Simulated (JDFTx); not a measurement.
Geometry relaxation, with input and output: RuRh (part 1 of 2)

The run: geometry relaxation of RuRh (P-6m2, 2 atoms in the cell). Method and program: Kohn-Sham DFT of a periodic cell, SCAN, SG15-PBE-1.2, no spin polarisation (JDFTx 1.7.0 (patched build)).

The structure derives from a Materials Project entry.

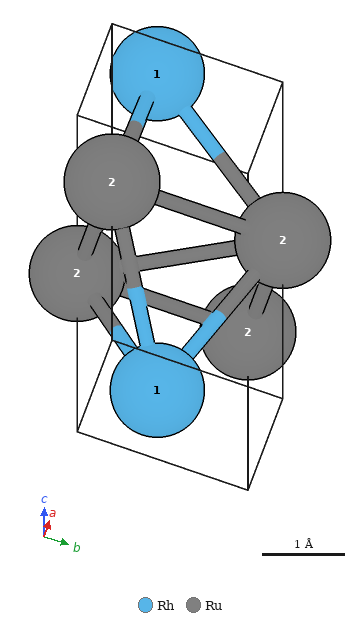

**Figure 1.** The input geometry (ball-and-stick view of the cell of the calculation, seen at an oblique angle; atoms are numbered from 1 in the order of the input). An atom can appear more than once, as a periodic image.

Input
```
lattice \
    5.1200523478    -2.5600261740     0.0000000000 \
    0.0000000000     4.4340954020     0.0000000000 \
    0.0000000000     0.0000000000     8.1227384918
coords-type Cartesian
ion Rh     2.5600261741     1.4780318005     0.0000000000 1
ion Ru     0.0000000000     0.0000000000     4.0613692459 1

ion-species pseudo/Rh.upf
ion-species pseudo/Ru.upf
elec-cutoff 40 320
elec-ex-corr mgga-x-scan mgga-c-scan
kpoint-folding 3 3 2
elec-smearing Fermi 0.0018374661
elec-n-bands 23
electronic-SCF nIterations 100 energyDiffThreshold 1e-09
electronic-minimize nIterations 30 energyDiffThreshold 1e-7
forces-output-coords Cartesian
lattice-minimize nIterations 40 energyDiffThreshold 1e-6

dump-name run.$VAR
dump End Ecomponents EigStats BandEigs Kpoints Forces Stress
```

Command:
```bash
jdftx -c 1 -i RuRh.in -o RuRh.out
```

Log
```
*************** JDFTx 1.7.0 (patched build) ***************

Input parsed successfully to the following command list (including defaults):

basis kpoint-dependent
coords-type Cartesian
core-overlap-check vector
coulomb-interaction Periodic
davidson-band-ratio 1.1
dump End Forces BandEigs EigStats Ecomponents Stress Kpoints
dump-name run.$VAR
elec-cutoff 40 320
elec-eigen-algo Davidson
elec-ex-corr mgga-x-scan mgga-c-scan
elec-n-bands 23 1
elec-smearing Fermi 0.00183747
electronic-minimize  \
	dirUpdateScheme      FletcherReeves \
	linminMethod         DirUpdateRecommended \
	nIterations          30 \
	history              15 \
	knormThreshold       0 \
	maxThreshold         no \
	energyDiffThreshold  1e-07 \
	nEnergyDiff          2 \
	convergeAll          no \
	alphaTstart          1 \
	alphaTmin            1e-10 \
	updateTestStepSize   yes \
	alphaTreduceFactor   0.1 \
	alphaTincreaseFactor 3 \
	nAlphaAdjustMax      3 \
	wolfeEnergy          0.0001 \
	wolfeGradient        0.9 \
	abortOnFailedStep    no \
	fdTest               no
electronic-scf  \
	nIterations	100 \
	energyDiffThreshold	1e-09 \
	residualThreshold	1e-07 \
	mixFraction	0.5 \
	qMetric	0.8 \
	history	10 \
	nEigSteps	2 \
	eigDiffThreshold	1e-08 \
	mixedVariable	Density \
	qKerker	0.8 \
	qKappa	-1 \
	verbose	no \
	mixFractionMag	1.5
exchange-regularization WignerSeitzTruncated
fluid None
fluid-ex-corr lda-TF lda-PZ
fluid-gummel-loop 10 1.000000e-05
fluid-minimize  \
	dirUpdateScheme      PolakRibiere \
	linminMethod         DirUpdateRecommended \
	nIterations          100 \
	history              15 \
	knormThreshold       0 \
	maxThreshold         no \
	energyDiffThreshold  0 \
	nEnergyDiff          2 \
	convergeAll          no \
	alphaTstart          1 \
	alphaTmin            1e-10 \
	updateTestStepSize   yes \
	alphaTreduceFactor   0.1 \
	alphaTincreaseFactor 3 \
	nAlphaAdjustMax      3 \
	wolfeEnergy          0.0001 \
	wolfeGradient        0.9 \
	abortOnFailedStep    no \
	fdTest               no
fluid-solvent H2O 55.338 ScalarEOS \
	epsBulk 78.4 \
	pMol 0.92466 \
	epsInf 1.77 \
	Pvap 1.06736e-10 \
	sigmaBulk 4.62e-05 \
	Rvdw 2.61727 \
	Res 1.42 \
	tauNuc 343133 \
	poleEl 15 7 1
forces-output-coords Cartesian
ion Rh   2.560026174100000   1.478031800500000   0.000000000000000 1
ion Ru   0.000000000000000   0.000000000000000   4.061369245900000 1
ion-species pseudo/Rh.upf
ion-species pseudo/Ru.upf
ion-width 0
ionic-minimize  \
	dirUpdateScheme      L-BFGS \
	linminMethod         DirUpdateRecommended \
	nIterations          0 \
	history              15 \
	knormThreshold       0.0001 \
	maxThreshold         no \
	energyDiffThreshold  1e-06 \
	nEnergyDiff          2 \
	convergeAll          no \
	alphaTstart          1 \
	alphaTmin            1e-10 \
	updateTestStepSize   yes \
	alphaTreduceFactor   0.1 \
	alphaTincreaseFactor 3 \
	nAlphaAdjustMax      3 \
	wolfeEnergy          0.0001 \
	wolfeGradient        0.9 \
	abortOnFailedStep    no \
	fdTest               no
kpoint   0.000000000000   0.000000000000   0.000000000000  1.00000000000000
kpoint-folding 3 3 2
latt-move-scale 1 1 1
latt-scale 1 1 1
lattice  \
	   5.120052347800000   -2.560026174000000    0.000000000000000  \
	   0.000000000000000    4.434095402000000    0.000000000000000  \
	   0.000000000000000    0.000000000000000    8.122738491800000
lattice-minimize  \
	dirUpdateScheme      L-BFGS \
	linminMethod         DirUpdateRecommended \
	nIterations          40 \
	history              15 \
	knormThreshold       0 \
	maxThreshold         no \
	energyDiffThreshold  1e-06 \
	nEnergyDiff          2 \
	convergeAll          no \
	alphaTstart          1 \
	alphaTmin            1e-10 \
	updateTestStepSize   yes \
	alphaTreduceFactor   0.1 \
	alphaTincreaseFactor 3 \
	nAlphaAdjustMax      3 \
	wolfeEnergy          0.0001 \
	wolfeGradient        0.9 \
	abortOnFailedStep    no \
	fdTest               no
lcao-params -1 1e-06 0.00183747
pcm-variant GLSSA13
perturb-minimize  \
	nIterations            0 \
	algorithm              MINRES \
	residualTol            0.0001 \
	residualDiffThreshold  0.0001 \
	CGBypass               no \
	recomputeResidual      no
spintype no-spin
subspace-rotation-factor 1 yes
symmetries automatic
symmetry-threshold 0.0001

---------- Setting up symmetries ----------

Found 24 point-group symmetries of the bravais lattice
Found 12 space-group symmetries with basis
Applied RMS atom displacement 1.43372e-10 bohrs to make symmetries exact.

---------- Initializing the Grid ----------
R =
[      5.12005     -2.56003            0  ]
[            0       4.4341            0  ]
[            0            0      8.12274  ]
unit cell volume = 184.409
G =
[    1.22717   0.708508         -0  ]
[          0    1.41702          0  ]
[          0         -0    0.77353  ]
Minimum fftbox size, Smin = [  44  44  68  ]
Chosen fftbox size, S = [  48  48  70  ]

---------- Initializing tighter grid for wavefunction operations ----------
R =
[      5.12005     -2.56003            0  ]
[            0       4.4341            0  ]
[            0            0      8.12274  ]
unit cell volume = 184.409
G =
[    1.22717   0.708508         -0  ]
[          0    1.41702          0  ]
[          0         -0    0.77353  ]
Minimum fftbox size, Smin = [  32  32  48  ]
Chosen fftbox size, S = [  32  32  48  ]

---------- Exchange Correlation functional ----------
Initialized LibXC exchange functional 'SCAN exchange of Sun, Ruzsinszky, and Perdew'
Initialized LibXC correlation functional 'SCAN correlation of Sun, Ruzsinszky, and Perdew'

---------- Setting up pseudopotentials ----------
Width of ionic core gaussian charges (only for fluid interactions / plotting) set to 0

Reading pseudopotential file 'pseudo/Rh.upf':
  'Rh' pseudopotential, 'PBE' functional
  Generated using ONCVPSP code by D. R. Hamann
  17 valence electrons, 0 orbitals, 6 projectors, 602 radial grid points, with lMax = 2
  Core radius for overlap checks: 2.30 bohrs.

Reading pseudopotential file 'pseudo/Ru.upf':
  'Ru' pseudopotential, 'PBE' functional
  Generated using ONCVPSP code by D. R. Hamann
  16 valence electrons, 0 orbitals, 6 projectors, 602 radial grid points, with lMax = 2
  Core radius for overlap checks: 2.31 bohrs.

Initialized 2 species with 2 total atoms.

Folded 1 k-points by 3x3x2 to 18 k-points.

---------- Setting up k-points, bands, fillings ----------
Adding inversion symmetry to k-mesh for non-inversion-symmetric unit cell.
Reduced to 6 k-points under symmetry.
Computing the number of bands and number of electrons
Calculating initial fillings.
nElectrons:  33.000000   nBands: 23   nStates: 6

----- Setting up reduced wavefunction bases (one per k-point) -----
average nbasis = 2221.944 , ideal nbasis = 2228.260

---------- Setting up ewald sum ----------
Optimum gaussian width for ewald sums = 2.023015 bohr.
Real space sum over 1521 unit cells with max indices [  6  6  4  ]
Reciprocal space sum over 2057 terms with max indices [  5  5  8  ]

---------- Allocating electronic variables ----------
Initializing wave functions:  (No orbitals for LCAO)  bandwidth-limited random numbers

--------- Lattice Minimization ---------

Setting the auxilliary hamiltonian equal to the subspace hamiltonian.

-------- Electronic minimization -----------
Will mix electronic and kinetic density at each iteration.
	FillingsUpdate:  mu: +1.852511576  nElectrons: 33.000000
	FillingsUpdate:  mu: -0.225640726  nElectrons: 33.000000
SCF: Cycle:  0   F: -193.865337092433577   dF: -4.671e+01   |Residual|: 1.526e+01   |deigs|: 2.335e+00
	FillingsUpdate:  mu: +0.218918047  nElectrons: 33.000000
SCF: Cycle:  1   F: -194.705596854456871   dF: -8.403e-01   |Residual|: 1.168e+01   |deigs|: 9.158e-01
	FillingsUpdate:  mu: +1.286986637  nElectrons: 33.000000
SCF: Cycle:  2   F: -149.871401394503295   dF: +4.483e+01   |Residual|: 2.247e+01   |deigs|: 1.484e+00
	FillingsUpdate:  mu: +1.227236521  nElectrons: 33.000000
SCF: Cycle:  3   F: -195.631588983609106   dF: -4.576e+01   |Residual|: 9.819e+00   |deigs|: 2.872e-01
	FillingsUpdate:  mu: +0.975873820  nElectrons: 33.000000
SCF: Cycle:  4   F: -202.200842534045989   dF: -6.569e+00   |Residual|: 4.099e+00   |deigs|: 3.289e-01
	FillingsUpdate:  mu: +0.899525464  nElectrons: 33.000000
SCF: Cycle:  5   F: -202.305808337159334   dF: -1.050e-01   |Residual|: 2.473e+00   |deigs|: 9.213e-02
	FillingsUpdate:  mu: +0.893650857  nElectrons: 33.000000
SCF: Cycle:  6   F: -202.743809947484721   dF: -4.380e-01   |Residual|: 8.954e-01   |deigs|: 2.619e-02
	FillingsUpdate:  mu: +0.862377832  nElectrons: 33.000000
SCF: Cycle:  7   F: -202.707946984175294   dF: +3.586e-02   |Residual|: 6.787e-01   |deigs|: 4.471e-02
	FillingsUpdate:  mu: +0.705890319  nElectrons: 33.000000
SCF: Cycle:  8   F: +24.191034140658477   dF: +2.269e+02   |Residual|: 9.034e+01   |deigs|: 1.140e+01
	FillingsUpdate:  mu: +0.871130740  nElectrons: 33.000000
SCF: Cycle:  9   F: -202.723211630166048   dF: -2.269e+02   |Residual|: 4.051e-01   |deigs|: 1.141e+01
	FillingsUpdate:  mu: +0.872255019  nElectrons: 33.000000
SCF: Cycle: 10   F: -202.727263279157938   dF: -4.052e-03   |Residual|: 4.008e-01   |deigs|: 1.792e-01
	FillingsUpdate:  mu: +0.874241992  nElectrons: 33.000000
SCF: Cycle: 11   F: -202.767300775521079   dF: -4.004e-02   |Residual|: 2.096e-01   |deigs|: 3.240e-02
	FillingsUpdate:  mu: +0.873383646  nElectrons: 33.000000
SCF: Cycle: 12   F: -202.763792809546061   dF: +3.508e-03   |Residual|: 2.084e-01   |deigs|: 5.716e-03
	FillingsUpdate:  mu: +0.875430195  nElectrons: 33.000000
SCF: Cycle: 13   F: -202.770437750026531   dF: -6.645e-03   |Residual|: 1.297e-01   |deigs|: 3.914e-03
	FillingsUpdate:  mu: +0.873790731  nElectrons: 33.000000
SCF: Cycle: 14   F: -202.770393838233360   dF: +4.391e-05   |Residual|: 1.114e-01   |deigs|: 2.806e-03
	FillingsUpdate:  mu: +0.873043165  nElectrons: 33.000000
SCF: Cycle: 15   F: -202.771068507687119   dF: -6.747e-04   |Residual|: 1.025e-01   |deigs|: 1.925e-03
	FillingsUpdate:  mu: +0.873027818  nElectrons: 33.000000
SCF: Cycle: 16   F: -202.771143888900781   dF: -7.538e-05   |Residual|: 9.868e-02   |deigs|: 2.307e-04
	FillingsUpdate:  mu: +0.873186707  nElectrons: 33.000000
SCF: Cycle: 17   F: -202.771046488754337   dF: +9.740e-05   |Residual|: 9.855e-02   |deigs|: 2.766e-04
	FillingsUpdate:  mu: +0.873087537  nElectrons: 33.000000
SCF: Cycle: 18   F: -202.771115683151265   dF: -6.919e-05   |Residual|: 9.793e-02   |deigs|: 1.390e-04
	FillingsUpdate:  mu: +0.872978385  nElectrons: 33.000000
SCF: Cycle: 19   F: -202.771079665704207   dF: +3.602e-05   |Residual|: 3.546e-02   |deigs|: 6.649e-04
	FillingsUpdate:  mu: +0.872495390  nElectrons: 33.000000
SCF: Cycle: 20   F: -202.770739467734131   dF: +3.402e-04   |Residual|: 3.934e-02   |deigs|: 9.472e-04
	FillingsUpdate:  mu: +0.872897640  nElectrons: 33.000000
SCF: Cycle: 21   F: -202.771105471290724   dF: -3.660e-04   |Residual|: 1.708e-02   |deigs|: 7.958e-04
	FillingsUpdate:  mu: +0.872887905  nElectrons: 33.000000
SCF: Cycle: 22   F: -202.771086871382892   dF: +1.860e-05   |Residual|: 1.780e-02   |deigs|: 1.206e-04
	FillingsUpdate:  mu: +0.872852345  nElectrons: 33.000000
SCF: Cycle: 23   F: -202.771127652407927   dF: -4.078e-05   |Residual|: 1.456e-02   |deigs|: 7.549e-05
	FillingsUpdate:  mu: +0.872811442  nElectrons: 33.000000
SCF: Cycle: 24   F: -202.771187881143760   dF: -6.023e-05   |Residual|: 5.495e-03   |deigs|: 1.584e-04
	FillingsUpdate:  mu: +0.872826421  nElectrons: 33.000000
SCF: Cycle: 25   F: -202.771180879773397   dF: +7.001e-06   |Residual|: 6.446e-03   |deigs|: 1.646e-04
	FillingsUpdate:  mu: +0.872832996  nElectrons: 33.000000
SCF: Cycle: 26   F: -202.771196445012066   dF: -1.557e-05   |Residual|: 8.950e-04   |deigs|: 1.069e-04
	FillingsUpdate:  mu: +0.872822240  nElectrons: 33.000000
SCF: Cycle: 27   F: -202.771196559111615   dF: -1.141e-07   |Residual|: 5.509e-04   |deigs|: 2.398e-05
	FillingsUpdate:  mu: +0.872824410  nElectrons: 33.000000
SCF: Cycle: 28   F: -202.771196698521067   dF: -1.394e-07   |Residual|: 9.563e-05   |deigs|: 1.051e-05
	FillingsUpdate:  mu: +0.872824836  nElectrons: 33.000000
SCF: Cycle: 29   F: -202.771196700945183   dF: -2.424e-09   |Residual|: 6.256e-05   |deigs|: 7.023e-06
	FillingsUpdate:  mu: +0.872826646  nElectrons: 33.000000
SCF: Cycle: 30   F: -202.771196701411469   dF: -4.663e-10   |Residual|: 3.597e-05   |deigs|: 7.643e-06
	FillingsUpdate:  mu: +0.872826590  nElectrons: 33.000000
SCF: Cycle: 31   F: -202.771196701646744   dF: -2.353e-10   |Residual|: 3.337e-05   |deigs|: 1.072e-05
SCF: Converged (|Delta E|<1.000000e-09 for 2 iters).

Setting wave functions to eigenvectors of Hamiltonian
# Lattice vectors:
R =
[      5.12005     -2.56003            0  ]
[            0       4.4341            0  ]
[            0            0      8.12274  ]
unit cell volume = 184.409

# Strain tensor in Cartesian coordinates:
[            0            0            0  ]
[            0            0            0  ]
[            0            0            0  ]

# Stress tensor in Cartesian coordinates [Eh/a0^3]:
[  -0.00059745   1.3474e-14            0  ]
[   1.3474e-14  -0.00059745            0  ]
[            0            0  0.000801745  ]

# Ionic positions in cartesian coordinates:
ion Rh   2.560026173983333   1.478031800583333   0.000000000000000 1
ion Ru   0.000000000116667  -0.000000000083333   4.061369245900000 1

# Forces in Cartesian coordinates:
force Rh   0.000000000000000  -0.000000000000000   0.000000000000000 1
force Ru   0.000000000000000  -0.000000000000000   0.000000000000000 1

# Energy components:
   Eewald =     -174.0918905677161490
       EH =       30.6580562620022903
     Eloc =     -106.4761339940008895
      Enl =        3.0609849969170573
      Exc =      -20.8130486029299604
       KE =       64.8929902005185824
-------------------------------------
     Etot =     -202.7690417052090766
       TS =        0.0021549964376606
-------------------------------------
        F =     -202.7711967016467440

LatticeMinimize: Iter:   0  F: -202.771196701646744  |grad|_K:  3.774e-02

-------- Electronic minimization -----------
Will mix electronic and kinetic density at each iteration.
	FillingsUpdate:  mu: +0.872826590  nElectrons: 33.000000
	FillingsUpdate:  mu: +0.869624707  nElectrons: 33.000000
SCF: Cycle:  0   F: -202.771882617892715   dF: -3.201e-03   |Residual|: 9.908e-02   |deigs|: 1.464e-04
	FillingsUpdate:  mu: +0.870529448  nElectrons: 33.000000
SCF: Cycle:  1   F: -202.772523186034192   dF: -6.406e-04   |Residual|: 2.528e-02   |deigs|: 2.461e-03
	FillingsUpdate:  mu: +0.870674505  nElectrons: 33.000000
SCF: Cycle:  2   F: -202.772462413793448   dF: +6.077e-05   |Residual|: 1.701e-02   |deigs|: 7.672e-04
	FillingsUpdate:  mu: +0.870743765  nElectrons: 33.000000
SCF: Cycle:  3   F: -202.772423756745354   dF: +3.866e-05   |Residual|: 1.925e-02   |deigs|: 4.551e-04
	FillingsUpdate:  mu: +0.870626890  nElectrons: 33.000000
SCF: Cycle:  4   F: -202.772569639863207   dF: -1.459e-04   |Residual|: 1.852e-03   |deigs|: 2.800e-04
	FillingsUpdate:  mu: +0.870612094  nElectrons: 33.000000
SCF: Cycle:  5   F: -202.772570239224478   dF: -5.994e-07   |Residual|: 8.078e-04   |deigs|: 2.552e-05
	FillingsUpdate:  mu: +0.870627780  nElectrons: 33.000000
SCF: Cycle:  6   F: -202.772570227106570   dF: +1.212e-08   |Residual|: 5.951e-04   |deigs|: 2.500e-05
	FillingsUpdate:  mu: +0.870642480  nElectrons: 33.000000
SCF: Cycle:  7   F: -202.772570288894030   dF: -6.179e-08   |Residual|: 2.460e-04   |deigs|: 2.278e-05
	FillingsUpdate:  mu: +0.870643017  nElectrons: 33.000000
SCF: Cycle:  8   F: -202.772570296481007   dF: -7.587e-09   |Residual|: 1.967e-04   |deigs|: 6.496e-06
	FillingsUpdate:  mu: +0.870645227  nElectrons: 33.000000
SCF: Cycle:  9   F: -202.772570312078983   dF: -1.560e-08   |Residual|: 3.227e-05   |deigs|: 4.869e-06
	FillingsUpdate:  mu: +0.870645518  nElectrons: 33.000000
SCF: Cycle: 10   F: -202.772570312177180   dF: -9.820e-11   |Residual|: 2.424e-05   |deigs|: 5.266e-07
	FillingsUpdate:  mu: +0.870646626  nElectrons: 33.000000
SCF: Cycle: 11   F: -202.772570312225781   dF: -4.860e-11   |Residual|: 1.254e-05   |deigs|: 1.136e-06
SCF: Converged (|Delta E|<1.000000e-09 for 2 iters).

Setting wave functions to eigenvectors of Hamiltonian
LatticeMinimize: 	Wolfe criterion not satisfied: alpha: 1  (E-E0)/|gdotd0|: -0.964586  gdotd/gdotd0: 0.929887 (taking cubic step)

-------- Electronic minimization -----------
Will mix electronic and kinetic density at each iteration.
	FillingsUpdate:  mu: +0.870646626  nElectrons: 33.000000
	FillingsUpdate:  mu: +0.863931331  nElectrons: 33.000000
SCF: Cycle:  0   F: -202.771882067295337   dF: -1.237e-02   |Residual|: 2.073e-01   |deigs|: 5.659e-04
	FillingsUpdate:  mu: +0.865887732  nElectrons: 33.000000
SCF: Cycle:  1   F: -202.773236909714882   dF: -1.355e-03   |Residual|: 7.282e-02   |deigs|: 5.022e-03
	FillingsUpdate:  mu: +0.866635607  nElectrons: 33.000000
[... 14 further cycles ...]
SCF: Cycle: 16   F: -202.775042360988607   dF: -3.240e-12   |Residual|: 1.483e-06   |deigs|: 6.077e-08
	FillingsUpdate:  mu: +0.866516685  nElectrons: 33.000000
SCF: Cycle: 17   F: -202.775042361000686   dF: -1.208e-11   |Residual|: 1.032e-06   |deigs|: 1.389e-08
SCF: Converged (|Delta E|<1.000000e-09 for 2 iters).

Setting wave functions to eigenvectors of Hamiltonian
# Lattice vectors:
R =
[      5.17241      -2.5862            0  ]
[ -1.18336e-12      4.47943            0  ]
[            0            0      8.01187  ]
unit cell volume = 185.631

# Strain tensor in Cartesian coordinates:
[    0.0102251   -2.311e-13            0  ]
[ -2.31123e-13    0.0102251            0  ]
[            0            0   -0.0136488  ]

# Stress tensor in Cartesian coordinates [Eh/a0^3]:
[ -0.000425682            0            0  ]
[            0 -0.000425682            0  ]
[            0            0  0.000725701  ]

# Ionic positions in cartesian coordinates:
ion Rh   2.586202677646500   1.493144812018982   0.000000000000000 1
ion Ru   0.000000000117860  -0.000000000084186   4.005936379839047 1

# Forces in Cartesian coordinates:
force Rh   0.000000000000000  -0.000000000000000   0.000000000000000 1
force Ru  -0.000000000000000  -0.000000000000000   0.000000000000000 1

# Energy components:
   Eewald =     -173.6657610944675412
       EH =       30.8821973200186086
     Eloc =     -107.1223756797889308
      Enl =        3.0515833526832852
      Exc =      -20.8092029519560242
       KE =       64.8911946541984150
-------------------------------------
     Etot =     -202.7723643993121811
       TS =        0.0026779616884923
-------------------------------------
        F =     -202.7750423610006862
```
